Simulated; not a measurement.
# Charge state −1 of Sn_O in LaOF (R-3m)

How does the lattice of LaOF (R-3m) respond to Sn_O at charge −1, and which states lie at the filling edge? The model is a cell of 36 host atoms with 1 O taken out and 1 Sn put in.

Main program and level: unnamed code; plane-wave PAW DFT, LDA; relaxation and single points of a defect supercell at fixed charge in a uniform background.

### Step 1. The structure

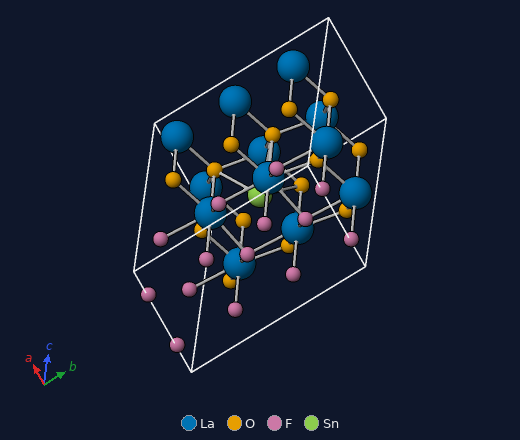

The cell as given, from a free direction (lanthanum blue, oxygen orange, fluorine pink, tin green). Bonds to atoms that aren't drawn are left out. Some periodic images of atoms are drawn too.

The cell holds 36 atoms: 12 La, 11 O, 12 F and 1 Sn. Its edges and angles: a = 7.954 Å, b = 11.931 Å, c = 6.997 Å, α = 73.5°, β = 73.5°, γ = 60.0°. It derives from LaOF (space group R-3m). Nearest the centre at fractional (0.689, 0.459, 0.868): Sn27 at 0.00 Å, La25 at 2.37 Å, La26 at 2.38 Å, La8 at 2.38 Å, La20 at 2.38 Å, F35 at 2.85 Å, F11 at 2.85 Å, F29 at 2.85 Å. The cell carries charge −1.

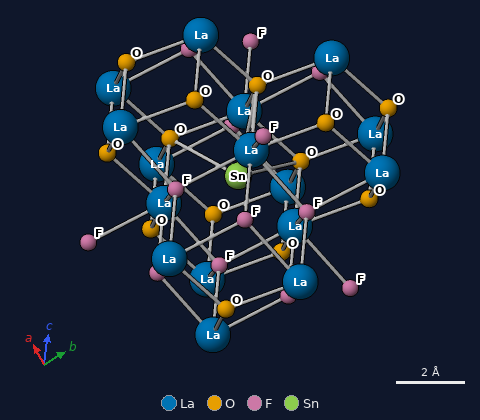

The atoms within 5 Å of the centre.

Known beforehand: the electronic dielectric constant, (3.81, 3.81, 3.51), and the static one, (13.95, 13.95, 12.34), computed on the host (DFPT, LDA).

The cell's shortest repeat is 7.0 Å.

Spin is on, and the cell's moment is fixed at 1 μB.

### Step 2. Relaxing the atoms, LDA

Each atom starts 0.08 Å or so off its site in a random direction. Forces are taken at the zone centre alone. The cell holds 1 electron more than the neutral one, with a uniform background that keeps it neutral on the whole. The electron count is odd, so at least one spin is unpaired; this run locks the moment at 1 μB.

The input, qm1_M1.relax/input.yaml:

```yaml
crystal:
  lattice:
    - [-3.97690847, 6.88820753, 0.0]
    - [-11.93072542, 0.0, 0.0]
    - [-1.98845424, 1.14803459, 6.60923433]
  atoms:
    - { symbol: La, position: [0.12882996, 0.08588664, 0.22702023] }
    - { symbol: La, position: [0.37117004, 0.24744669, 0.77297977] }
    - { symbol: O, position: [0.18861673, 0.12574449, 0.86829963] }
    - { symbol: O, position: [0.31138327, 0.20758885, 0.13170037] }
    - { symbol: F, position: [0.06463813, 0.04309209, 0.61217121] }
    - { symbol: F, position: [0.43536187, 0.29024125, 0.38782879] }
    - { symbol: La, position: [0.12882996, 0.41921997, 0.22702023] }
    - { symbol: La, position: [0.37117004, 0.58078003, 0.77297977] }
    - { symbol: O, position: [0.18861673, 0.45907782, 0.86829963] }
    - { symbol: O, position: [0.31138327, 0.54092218, 0.13170037] }
    - { symbol: F, position: [0.06463813, 0.37642542, 0.61217121] }
    - { symbol: F, position: [0.43536187, 0.62357458, 0.38782879] }
    - { symbol: La, position: [0.12882996, 0.75255331, 0.22702023] }
    - { symbol: La, position: [0.37117004, 0.91411336, 0.77297977] }
    - { symbol: O, position: [0.18861673, 0.79241115, 0.86829963] }
    - { symbol: O, position: [0.31138327, 0.87425551, 0.13170037] }
    - { symbol: F, position: [0.06463813, 0.70975875, 0.61217121] }
    - { symbol: F, position: [0.43536187, 0.95690791, 0.38782879] }
    - { symbol: La, position: [0.62882996, 0.08588664, 0.22702023] }
    - { symbol: La, position: [0.87117004, 0.24744669, 0.77297977] }
    - { symbol: O, position: [0.68861673, 0.12574449, 0.86829963] }
    - { symbol: O, position: [0.81138327, 0.20758885, 0.13170037] }
    - { symbol: F, position: [0.56463813, 0.04309209, 0.61217121] }
    - { symbol: F, position: [0.93536187, 0.29024125, 0.38782879] }
    - { symbol: La, position: [0.62882996, 0.41921997, 0.22702023] }
    - { symbol: La, position: [0.87117004, 0.58078003, 0.77297977] }
    - { symbol: Sn, position: [0.68861673, 0.45907782, 0.86829963] }
    - { symbol: O, position: [0.81138327, 0.54092218, 0.13170037] }
    - { symbol: F, position: [0.56463813, 0.37642542, 0.61217121] }
    - { symbol: F, position: [0.93536187, 0.62357458, 0.38782879] }
    - { symbol: La, position: [0.62882996, 0.75255331, 0.22702023] }
    - { symbol: La, position: [0.87117004, 0.91411336, 0.77297977] }
    - { symbol: O, position: [0.68861673, 0.79241115, 0.86829963] }
    - { symbol: O, position: [0.81138327, 0.87425551, 0.13170037] }
    - { symbol: F, position: [0.56463813, 0.70975875, 0.61217121] }
    - { symbol: F, position: [0.93536187, 0.95690791, 0.38782879] }
  host:
    repeats: [2, 3, 1]
    atoms:
      - { symbol: La, position: [0.25765992, 0.25765992, 0.22702023] }
      - { symbol: La, position: [0.74234008, 0.74234008, 0.77297977] }
      - { symbol: O, position: [0.37723346, 0.37723346, 0.86829963] }
      - { symbol: O, position: [0.62276654, 0.62276654, 0.13170037] }
      - { symbol: F, position: [0.12927626, 0.12927626, 0.61217121] }
      - { symbol: F, position: [0.87072374, 0.87072374, 0.38782879] }
total_charge: -1
basis:
  ecutwfc: 420
  xc_grid: 2
hamiltonian:
  xc: lda
kpoints:
  mp_grid: { grid: [1, 1, 1] }
magnetization:
  spin_polarized: true
  initial_magnetization: 1
  spin_locking: { lock_magnetization: hard }
scf:
  occupations: { method: fixed }
  max_iter: 80
output:
  forces: true
  charged_corrections:
    epsilon: [3.81, 3.81, 3.51]
    static_epsilon: [13.95, 13.95, 12.34]
    defect_position: [0.688649, 0.459099, 0.868105]
relax:
  f_tol: 0.02
  max_steps: 80
  random_displacement: { amplitude: 0.08, seed: 5091 }
checkpoint:
  write: "../qm1_M1.relax.run"
  compress: false
  write_wavefunctions: true
  write_every: 100000
```

Command:

```bash
> dft run input.yaml --threads 2 --pin off --max-ram 3768MiB --backend cpu --events-out ev --progress --plain --runs-dir out
```

Numbers of over 12 decimals in the logs are rounded to 6 here.

The log of the run:

```text
[... repeated set-up lines and file paths are left out, and long positions are rounded to six places ...]
Engine: dft, aarch64-unknown-linux-gnu
Pseudopotentials: kind: paw
Pseudopotential: La, paw, valence charge 11, recommended cutoff 420 eV (normal), La.paw
Pseudopotential: O, paw, valence charge 6, recommended cutoff 420 eV (normal), O.paw
Pseudopotential: F, paw, valence charge 7, recommended cutoff 420 eV (normal), F.paw
Pseudopotential: Sn, paw, valence charge 14, recommended cutoff 420 eV (normal), Sn.paw
Functional definition: SPW92
  exchange = slater_x
  correlation = pw_c
Crystal: 36 atoms, lattice volume = 543.156 Å³
Basis set: ecut = 420 eV, 10611 PW (Γ), exchange–correlation on 108×160×96 points (8 copies of the dense FFT grid, shifted against one another)
Bands: 185, of which v1, the nominal top of the filled ones, is band 149 counted from 1 (148 counted from 0)
Symmetry: 1 space group operations
k-points: 1
Non-local potential: La, projectors of the file, l = 0: 3, l = 1: 2, l = 2: 2, l = 3: 3
Non-local potential: O, projectors of the file, l = 0: 2, l = 1: 2, l = 2: 1
Non-local potential: F, projectors of the file, l = 0: 2, l = 1: 2, l = 2: 1
Non-local potential: Sn, projectors of the file, l = 0: 2, l = 1: 2, l = 2: 2, l = 3: 2
PAW form: soft (Blöchl's): semilocal exchange-correlation on the pseudo side does not see the compensation charge
PAW frozen core: La, regenerated for the run's functional, and the local potential with it (the file was generated under x = pbe(κ = 0.804, μ = 0.219515), c = pbe(β = 0.066725))
PAW frozen core: O, regenerated for the run's functional, and the local potential with it (the file was generated under x = pbe(κ = 0.804, μ = 0.219515), c = pbe(β = 0.066725))
PAW frozen core: F, regenerated for the run's functional, and the local potential with it (the file was generated under x = pbe(κ = 0.804, μ = 0.219515), c = pbe(β = 0.066725))
PAW frozen core: Sn, regenerated for the run's functional, and the local potential with it (the file was generated under x = pbe(κ = 0.804, μ = 0.219515), c = pbe(β = 0.066725))
PAW one-centre angular grid: La, 590 points (default); XC on 64 Gauss nodes
PAW one-centre angular grid: O, 110 points (default); XC on 64 Gauss nodes
PAW one-centre angular grid: F, 110 points (default); XC on 64 Gauss nodes
PAW one-centre angular grid: Sn, 590 points (default); XC on 64 Gauss nodes
Initial density: superposition of atomic densities (chi_scale 0.1, normalization cell, long waves kept (reshape's long-wave potential 0.64 eV rms))
Starting moments: Σ|m| = 1 μB on 36 of 36 sites
Initial wavefunctions: pseudopotential atomic-orbital guess
Functional: x = slater, c = lda
SCF iter   1: F=—  HF=-94676.693031 eV  |F-HF|=—  |Δ(HF+E_count)|=         —  Δρ=4.18e-1 (↑4.18e-1 ↓4.14e-1)  dr2=7.59e3  dr2_m=6.13e-2  M=1.000 μB ∫|m|=1.032 μB  β_m=0.30  ethr=3.10e-3  ⟨swp⟩=5.0  Hψ=1468  notcnv=0  defer=60
preconditioner: auto → Resta (q_TF=auto, 2.467 Å⁻¹)  ε∞=6.9  [insulator: Δε(μ)=0.014 eV  Ē_g=10.661 eV  n_scr=134 (ndim 8)  ℏωp=25.8 eV  f_vac=0.000  ε∞_Penn≈6.9]
spin=Collinear: Resta preconditioning applied to the charge; magnetization (m = ρ↑ − ρ↓) channel mixes plain (no charge-response kernel on spin).
SCF iter   2: F=—  HF=-94652.567370 eV  |F-HF|=—  |Δ(HF+E_count)|=    2.41e1  Δρ=1.66e-1 (↑1.66e-1 ↓1.54e-1)  dr2=8.16e2  dr2_m=8.88e-1  M=1.000 μB ∫|m|=1.090 μB  β_m=0.27  ethr=3.10e-3  ⟨swp⟩=17.5  Hψ=3242  notcnv=0  defer=73
SCF iter   3: F=—  HF=-94562.883733 eV  |F-HF|=—  |Δ(HF+E_count)|=    8.97e1  Δρ=9.80e-2 (↑9.80e-2 ↓9.49e-2)  dr2=2.75e2  dr2_m=1.93e-1  M=1.000 μB ∫|m|=1.079 μB  β_m=0.28  ethr=3.10e-3  ⟨swp⟩=16.5  Hψ=2714  notcnv=0  defer=69
SCF iter   4: F=—  HF=-94525.981081 eV  |F-HF|=—  |Δ(HF+E_count)|=    3.69e1  Δρ=6.77e-2 (↑6.77e-2 ↓6.70e-2)  dr2=1.10e2  dr2_m=6.67e-2  M=1.000 μB ∫|m|=1.026 μB  β_m=0.56  ethr=3.10e-3  ⟨swp⟩=14.0  Hψ=1844  notcnv=0  defer=70
SCF iter   5: F=—  HF=-94493.871604 eV  |F-HF|=—  |Δ(HF+E_count)|=    3.21e1  Δρ=9.28e-2 (↑9.28e-2 ↓7.02e-2)  dr2=3.09e2  dr2_m=9.32e-1  M=1.000 μB ∫|m|=1.086 μB  β_m=0.22  ethr=3.10e-3  ⟨swp⟩=6.5  Hψ=971  notcnv=0  defer=68  recentre
SCF iter   6: F=—  HF=-94491.005537 eV  |F-HF|=—  |Δ(HF+E_count)|=    2.87e0  Δρ=3.71e-2 (↑3.71e-2 ↓3.63e-2)  dr2=3.82e1  dr2_m=3.38e-2  M=1.000 μB ∫|m|=1.033 μB  β_m=0.35  ethr=3.10e-3  ⟨swp⟩=9.5  Hψ=1328  notcnv=0  defer=69
SCF iter   7: F=—  HF=-94483.195793 eV  |F-HF|=—  |Δ(HF+E_count)|=    7.81e0  Δρ=1.07e-1 (↑1.07e-1 ↓7.59e-2)  dr2=3.41e2  dr2_m=1.38e0  M=1.000 μB ∫|m|=1.169 μB  β_m=0.57  ethr=3.10e-3  ⟨swp⟩=4.5  Hψ=1429  notcnv=0  defer=69  recentre
SCF iter   8: F=—  HF=-94476.981481 eV  |F-HF|=—  |Δ(HF+E_count)|=    6.21e0  Δρ=2.14e-2 (↑2.14e-2 ↓1.93e-2)  dr2=1.51e1  dr2_m=3.15e-2  M=1.000 μB ∫|m|=1.168 μB  β_m=0.76  ethr=3.10e-3  ⟨swp⟩=3.5  Hψ=438  notcnv=0  defer=62
SCF iter   9: F=—  HF=-94475.371868 eV  |F-HF|=—  |Δ(HF+E_count)|=    1.61e0  Δρ=1.30e-2 (↑1.30e-2 ↓9.39e-3)  dr2=4.14e0  dr2_m=4.71e-2  M=1.000 μB ∫|m|=1.048 μB  β_m=0.71  ethr=3.10e-3  ⟨swp⟩=3.5  Hψ=689  notcnv=0  defer=67
SCF iter  10: F=—  HF=-94474.692551 eV  |F-HF|=—  |Δ(HF+E_count)|=   6.79e-1  Δρ=9.60e-3 (↑9.60e-3 ↓6.35e-3)  dr2=2.22e0  dr2_m=2.27e-2  M=1.000 μB ∫|m|=1.035 μB  β_m=0.68  ethr=1.39e-3  ⟨swp⟩=5.5  Hψ=716  notcnv=0  defer=68
SCF iter  11: F=—  HF=-94474.391008 eV  |F-HF|=—  |Δ(HF+E_count)|=   3.02e-1  Δρ=7.73e-3 (↑7.73e-3 ↓5.11e-3)  dr2=1.60e0  dr2_m=1.15e-2  M=1.000 μB ∫|m|=1.033 μB  β_m=0.73  ethr=7.49e-4  ⟨swp⟩=2.5  Hψ=413  notcnv=0  defer=67
SCF iter  12: F=—  HF=-94474.246772 eV  |F-HF|=—  |Δ(HF+E_count)|=   1.44e-1  Δρ=6.90e-3 (↑6.90e-3 ↓4.75e-3)  dr2=1.32e0  dr2_m=6.67e-3  M=1.000 μB ∫|m|=1.031 μB  β_m=0.67  ethr=5.40e-4  ⟨swp⟩=3.5  Hψ=332  notcnv=0  defer=69
SCF iter  13: F=—  HF=-94473.904564 eV  |F-HF|=—  |Δ(HF+E_count)|=   3.42e-1  Δρ=4.25e-3 (↑4.25e-3 ↓3.86e-3)  dr2=6.49e-1  dr2_m=8.25e-4  M=1.000 μB ∫|m|=1.029 μB  β_m=0.74  ethr=4.43e-4  ⟨swp⟩=4.0  Hψ=643  notcnv=0  defer=65
SCF iter  14: F=—  HF=-94473.902403 eV  |F-HF|=—  |Δ(HF+E_count)|=   2.16e-3  Δρ=4.70e-3 (↑4.70e-3 ↓3.25e-3)  dr2=6.09e-1  dr2_m=3.28e-3  M=1.000 μB ∫|m|=1.031 μB  β_m=0.64  ethr=2.19e-4  ⟨swp⟩=3.5  Hψ=435  notcnv=0  defer=69
SCF iter  15: F=—  HF=-94473.736839 eV  |F-HF|=—  |Δ(HF+E_count)|=   1.66e-1  Δρ=1.93e-3 (↑1.93e-3 ↓1.45e-3)  dr2=1.16e-1  dr2_m=6.05e-4  M=1.000 μB ∫|m|=1.028 μB  β_m=0.82  ethr=2.05e-4  ⟨swp⟩=12.0  Hψ=1354  notcnv=0  defer=70
[...]
SCF iter   6: F=-94481.728710 eV  HF=-94481.728710 eV  |F-HF|=5.96e-8  |Δ(HF+E_count)|=   4.75e-8  Δρ=2.28e-6 (↑2.25e-6 ↓2.28e-6)  dr2=8.85e-8  dr2_m=1.03e-10  M=1.000 μB ∫|m|=1.057 μB  ethr=3.37e-11  ⟨swp⟩=5.0  Hψ=1250  notcnv=0
SCF 24 converged in 6 iterations: F = -94481.728710 eV  dr2 = 8.85e-8
relax step  24: F+E_penalty+E_count = -94481.72871041 eV  Δ(F+E_penalty+E_count) = -9.499e-5 eV  max|allowed force component| = 1.209e-2 eV/Å  Δτ_max = 0.0074 Å  (6 SCF iters, accepted)
NSCF: frozen V_eff on 1 k-points
the band table was solved once a step of the walk had ended and its energy, with any forces and stress, was formed, with the checks that follow a solve (2097 applications of the Hamiltonian). They found nothing against the state; [...]
SCF converged after 6 iterations
Stability checked in part: among states of this total moment the steps that led to this state did not find it unstable. No probe was made; neither looks for a lower state of another moment (fixed_total_moment; see scf.lower_state_search)
Magnetization: 1.0000 μB (149.0000 up, 148.0000 down)
Absolute magnetization: 1.0653 μB (∫|ρ↑−ρ↓|, with the PAW one-centre terms)
Spin contamination: 0.0016 ħ² per cell (⟨S²⟩ above its minimum at these occupations)
Per-site moments (μB) at R_I (Å): [(0.00177503, 0.925640), (0.00175857, 0.966221), (0.00307973, 0.925640), [... 33 left out ...]
Free energy (F): -94481.728710 eV
Harris-Foulkes:  -94481.728710 eV  (|F-HF|=5.96e-8)
Internal energy: -94481.728710 eV  (E = F + TS)
E sigma→0 (E₀):  -94481.728710 eV
Fermi energy:    12.016050 (↑ 12.016050, ↓ 11.694852) eV
--- Per-component energies (eV) ---
  E_band       = -328.633073
  E_kinetic    = 6959.531875
  E_local      = -14747.563898  (includes V_loc(G=0)·N_el)
  E_nonlocal   = 2641.671845
  E_hartree    = 5682.098612
  E_xc         = -3815.527890
  E_vxc        = -4160.042433  (∫ρ·V_xc dr)
  E_paw        = -70805.535518  (= ΣΔE_a)
  E_vpaw       = -2386.472950  (= ΣTr[D̂ρ^β])
  E_aug_tail   = 0.051702  (compensation charges beyond the density's cutoff)
  E_ewald      = -20403.178089
  E_core_change = 6.722651  (= ΣΔE_core)
  E_smearing   = -0.000000  (= −TS)
  E_closure    = -0.000000  (closes the sum)
  E_deformation_potential = -20.143389  (in the stress; not in F)
  Σ components = -94481.728710   (vs F -94481.728710, Δ=0.00e0)
--- Forces (eV/Å), atoms counted from 1 ---
  atom   1  La    -0.00043106     0.00022348    -0.00007352
  atom   2  La     0.00060693    -0.00093356    -0.00191177
  atom   3  O     -0.00133205     0.00021209    -0.00010737
  atom   4  O     -0.00018154     0.00308286     0.00116590
  atom   5  F     -0.00054420     0.00129075    -0.00124140
  atom   6  F     -0.00174596     0.00025419    -0.00124620
  atom   7  La     0.00013270    -0.00847911     0.00143949
  atom   8  La    -0.00003500    -0.00203441    -0.00328590
  atom   9  O     -0.00247699     0.00472811    -0.00006204
  atom  10  O      0.00079242     0.00452496     0.00180104
  atom  11  F      0.00014752    -0.00307739     0.00059178
  atom  12  F      0.00035810    -0.00062623     0.00029968
  atom  13  La    -0.00130254     0.00135592    -0.00036070
  atom  14  La    -0.00131553     0.00074291     0.00128563
  atom  15  O      0.00289344    -0.00109789     0.00118931
  atom  16  O      0.00005341    -0.00122268    -0.00071561
  atom  17  F      0.00138929    -0.00078009    -0.00055430
  atom  18  F     -0.00023705     0.00117064    -0.00013149
  atom  19  La     0.00283858     0.00077731    -0.00063491
  atom  20  La    -0.00397449    -0.00080132    -0.00195046
  atom  21  O     -0.00094790    -0.00091243     0.00169157
  atom  22  O     -0.00329389    -0.00229629     0.00052567
  atom  23  F     -0.00049700    -0.00035718    -0.00003377
  atom  24  F     -0.00052102     0.00256588    -0.00001292
  atom  25  La     0.00700452    -0.00804125    -0.00189423
  atom  26  La     0.00981771    -0.00076558     0.01070785
  atom  27  Sn    -0.00457530     0.00867972     0.00257188
  atom  28  O     -0.01208650     0.00131301    -0.00940066
  atom  29  F      0.00215373    -0.00169359     0.00028666
  atom  30  F      0.00218204     0.00114346    -0.00016820
  atom  31  La     0.00575258     0.00452293    -0.00592251
  atom  32  La     0.00054707     0.00299299    -0.00050682
  atom  33  O     -0.00216343    -0.00294550     0.00110438
  atom  34  O      0.00043996    -0.00201454     0.00319422
  atom  35  F      0.00114362    -0.00017759     0.00278129
  atom  36  F     -0.00057300    -0.00130501    -0.00040619
  max |Σ_I F_I| component: 1.95e-5 eV/Å
--- Charged-cell corrections in eV (Makov–Payne, q = -1.000 e, ε = [13.950, 13.950, 12.340]) ---
  F (periodic)     = -94481.728710  (uncorrected; the corrections below are reported, never added to it)
  E_corr1          = +0.181423  (monopole, q²α_M/2ε̄L, of the cell on which ε is isotropic)
  F Makov-Payne    = -94481.547287  (F + E_corr1; no measured alignment; for a localised charge, not one spread in a band: unchecked)
  no potential alignment in this run, which stands beside a crystal: run the host's input off dft write-host-input, and read the two finished runs by dft place-levels (neither reads a slab, a wire or a sheet, whose cell leaves a vacuum)
--- Band table (eV) ---
  k-point 0 ↑: bands = ["-20.5626", "-20.4410", "-20.3521", "-20.3163", [... 177 left out ...] "14.6309", "14.6448", "14.6610", "14.6700"]
  k-point 0 ↓: bands = ["-20.5579", "-20.4349", "-20.3453", "-20.3153", [... 177 left out ...] "14.6366", "14.6497", "14.6659", "14.6794"]
--- Relaxed structure (24 steps of the walk, 24 accepted, 0 SCFs on fresh bases) ---
  F+E_penalty+E_count = -94481.72871041 eV   max|allowed force component| = 1.209e-2 eV/Å
  atoms:
    - { symbol: La, position: [0.125076, 0.084833, 0.246068] }
    - { symbol: La, position: [0.345278, 0.254016, 0.767283] }
    - { symbol: O, position: [0.179136, 0.117115, 0.906745] }
    - { symbol: O, position: [0.299732, 0.214552, 0.121324] }
    - { symbol: F, position: [0.067977, 0.024889, 0.618303] }
    - { symbol: F, position: [0.433972, 0.302780, 0.383176] }
    - { symbol: La, position: [0.132282, 0.410546, 0.237885] }
    - { symbol: La, position: [0.351925, 0.595454, 0.779071] }
    - { symbol: O, position: [0.196995, 0.458305, 0.872669] }
    - { symbol: O, position: [0.324280, 0.542486, 0.124279] }
    - { symbol: F, position: [0.214070, 0.199774, 0.530456] }
    - { symbol: F, position: [0.418847, 0.629904, 0.391574] }
    - { symbol: La, position: [0.125082, 0.759612, 0.228309] }
    - { symbol: La, position: [0.364873, 0.923005, 0.787084] }
    - { symbol: O, position: [0.179216, 0.798965, 0.880760] }
    - { symbol: O, position: [0.309221, 0.875003, 0.149282] }
    - { symbol: F, position: [0.063335, 0.732652, 0.604628] }
    - { symbol: F, position: [0.430098, 0.961881, 0.393175] }
    - { symbol: La, position: [0.606891, 0.094641, 0.238364] }
    - { symbol: La, position: [0.889716, 0.210227, 0.787465] }
    - { symbol: O, position: [0.667724, 0.127136, 0.875011] }
    - { symbol: O, position: [0.786577, 0.220398, 0.127584] }
    - { symbol: F, position: [0.566735, 0.041663, 0.618685] }
    - { symbol: F, position: [0.920014, 0.279659, 0.380100] }
    - { symbol: La, position: [0.625087, 0.420904, 0.250311] }
    - { symbol: La, position: [0.888066, 0.612351, 0.803671] }
    - { symbol: Sn, position: [0.800046, 0.471962, 0.624365] }
    - { symbol: O, position: [0.813284, 0.553477, 0.127599] }
    - { symbol: F, position: [0.545117, 0.369069, 0.615620] }
    - { symbol: F, position: [0.945996, 0.639692, 0.385334] }
    - { symbol: La, position: [0.623924, 0.753116, 0.255933] }
    - { symbol: La, position: [0.854156, 0.923081, 0.790831] }
    - { symbol: O, position: [0.668055, 0.810555, 0.893794] }
    - { symbol: O, position: [0.797930, 0.884631, 0.145306] }
    - { symbol: F, position: [0.534812, 0.738657, 0.625117] }
    - { symbol: F, position: [0.920191, 0.968191, 0.389371] }
```

Elapsed: 3.2 min, on 2 threads of Arm Neoverse V2, shared host; peak memory 0.92 GiB.

(Part 1 of 2 ends here.)

[Logs are printed without paths, hosts, clocks, repeated set-up lines and the standing remarks that a program may print on its own settings, such as how far it seeks lower states.]

[Hosts, paths, dates, database ids (printed as entryN), source tags and the programs' standing remarks are cut or masked in the printed files.]

[A defect's name tells the site on which it was built; relaxed atoms can leave that site.]

[For some hosts the program warned that the k-mesh of the response run may be too coarse for force constants and the static dielectric constant; such warnings are not shown here.]
